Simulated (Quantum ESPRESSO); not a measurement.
# Density of states of Li₂O by PBE and PBEsol

Li₂O, cubic, space group Fm3̄m (No. 225); a = 4.610 Å. The same cell was run in Quantum ESPRESSO with PBE and PBEsol. Each set counts from its own valence-band top. Curves are smoothed (Gaussian, σ = 0.1 eV).

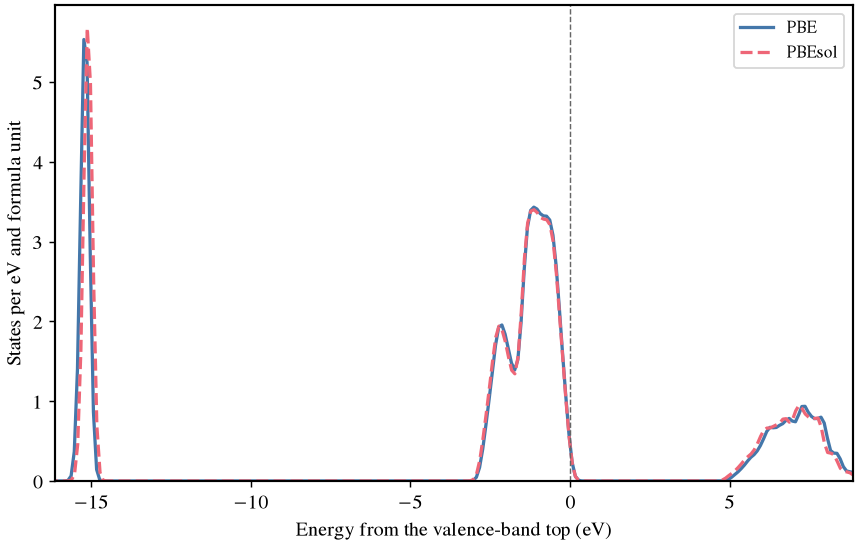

Means are taken over the group of filled bands that holds most of a shell.

| level | gap (eV) | mean energy of filled O 2s (eV) | mean energy of filled O 2p (eV) |
| --- | --- | --- | --- |
| PBE | 5.01 | −15.20 | −1.15 |
| PBEsol | 4.86 | −15.10 | −1.17 |

The gap is 0.16 eV wider with PBE. Counted from the valence-band top, the filled O 2s states lie at −15.10 eV on average with PBEsol and at −15.20 eV with PBE.

Values given without a source come from calculations.

Measured cost of this study's runs, whether or not they are used above (Li2O, 3 atoms, k-mesh 10×10×10, cutoff 544.2 eV), all on 4 MPI ranks of Arm Neoverse V1, shared host:

| program | run | level | wall time |
| --- | --- | --- | --- |
| Quantum ESPRESSO's pw.x | SCF | PBE | 2.6 s |
| Quantum ESPRESSO's projwfc.x | projections | PBE | 1.2 s |
| Quantum ESPRESSO's pw.x | SCF | PBEsol | 2.8 s |
| Quantum ESPRESSO's projwfc.x | projections | PBEsol | 1.1 s |

Each time is that of one step. Some steps read the files of earlier runs, which need not all be listed here.

[This study's Quantum ESPRESSO runs used version 7.5.]
